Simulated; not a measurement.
# Exchange in KFeF₃, computed in two ways

KFeF₃ (space group Pm3̄m, No. 221), a = 4.120 Å. Both sets of couplings belong to the same antiferromagnetic state, computed with PBEsol+U (a plane-wave cutoff of 420 eV and 4 × 8 × 8 k-points for the magnetic cell of 10 atoms), with U = 4.5 eV on Fe d. One comes from small turns of the moments, whose directions were held while everything else could respond; the other from the magnetic force theorem: the moments turn rigidly by small angles and nothing else responds. Energies follow E = −Σ J(ij) e(i)·e(j) with each pair counted twice, so J > 0 favours parallel moments.

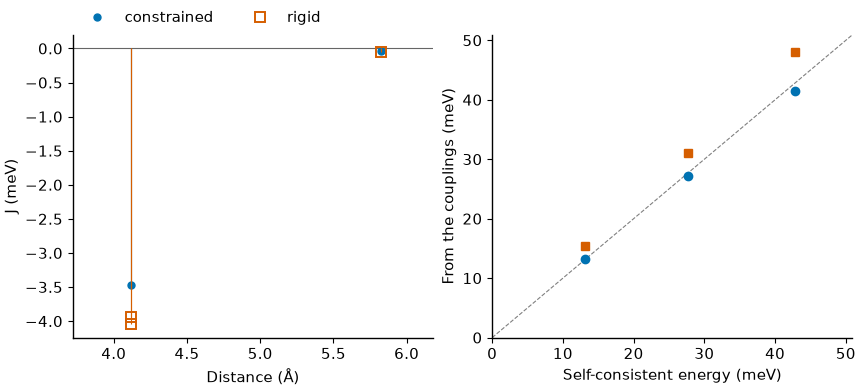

At 4.12 Å, where coupling is strongest, J is −3.46 meV with constrained and −4.00 meV with rigid moments (means over the pairs at this distance, which aren't all alike). The second plot sets the energies of three other collinear orders, as the couplings predict them, against self-consistent runs (all per magnetic atom and from this state). The constrained set is off by 1.36 meV at most, the rigid one by 5.19 meV, and the constrained set is closer for every order. Rigid moments are the cheaper approximation; they can miss the size of a coupling and at times its sign. In experiment too, the crystal is an antiferromagnet.

Measured cost of the runs behind these results (PBEsol+U, spin-polarised, KFeF3, cutoff 420 eV), all on 8 threads of Arm Neoverse V1, shared host:

| run | atoms | k-mesh | runs | wall time |
| --- | --- | --- | --- | --- |
| SCF | 5 | 8×8×8 | 1 | 70 s |
| SCF | 10 | 8×4×8 | 1 | 14 s |
| SCF | 10 | 8×8×4 | 1 | 12 s |
| SCF, exchange couplings and bands, from a saved state | 10 | 4×8×8 | 2 | 98 s to 36 min each |

Each time is that of one step. Some steps read the files of earlier runs, which need not all be listed here.
